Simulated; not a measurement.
# BeSe: thermal expansion from first principles

BeSe in the cubic space group F4̄3m, with a = 5.081 Å. Computed with LDA phonons from the program in the quasi-harmonic approximation.

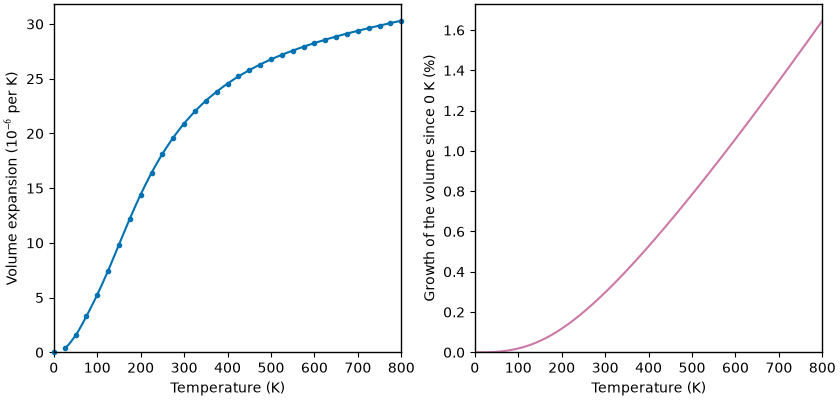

At 300 K the volume grows by 20.9 × 10⁻⁶ per kelvin, which is 7.0 × 10⁻⁶ for a length. From 0 to 800 K the volume grows by 1.65 % in all. These are quasi-harmonic values: phonons at several volumes, no other anharmonic effects.

Run time: 2.5 min on 4 threads of Arm Neoverse V2, shared host (DFPT phonons, LDA, BeSe, 2 atoms, k-mesh 12×12×12, cutoff 420 eV, q-mesh 4×4×4).
